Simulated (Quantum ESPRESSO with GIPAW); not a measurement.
# RbSrCO₃F: ¹⁹F shift tensor and powder pattern

RbSrCO₃F (space group P6̄m2, No. 187). Shieldings were computed by the GIPAW method with PBEsol in Quantum ESPRESSO, after the atoms had been relaxed in the given cell. A straight line, fitted to 14 measured shifts of other solids with a scatter of 7.1 ppm, turns shielding into shift; the zero is CFCl₃. The plot shows what the F site would give in a powder that doesn't spin, from the shielding tensor alone; couplings to other nuclei are left out, and 2.7 ppm of broadening is added. The tensor is scaled by the slope of the line, as the shift is.

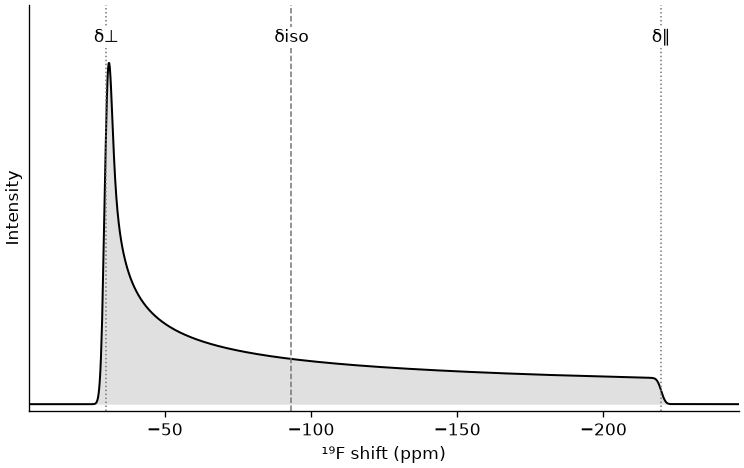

Each F atom has two Sr and three Rb at 2.40 to 3.06 Å. Two of the three principal shifts coincide, so the pattern has one high edge at δ⊥ = −30.0 ppm, where the field lies across the unique axis, and runs out at δ∥ = −219.8 ppm, where it lies along it. Far more crystallites have the axis across the field than along it, which is why the edge at δ⊥ is the high one. The span is 189.8 ppm and the skew 1.00; the mean of the three, −93.3 ppm, is where the line stands under fast magic-angle spinning.

Wall times in the study that this comes from, which may hold more runs than are used here (PBEsol, RbSrCO3F, 7 atoms, k-mesh 4×4×4, cutoff 55 Ry), all on 4 MPI ranks of Arm Neoverse V1, shared host:

| program | run | wall time |
| --- | --- | --- |
| Quantum ESPRESSO | SCF | 39 s |
| Quantum ESPRESSO's gipaw.x | NMR shieldings | 3.8 min |

Each time is that of one step. Some steps read the files of earlier runs, which need not all be listed here.

[This study's Quantum ESPRESSO runs used a patched development version (8.0dev).]
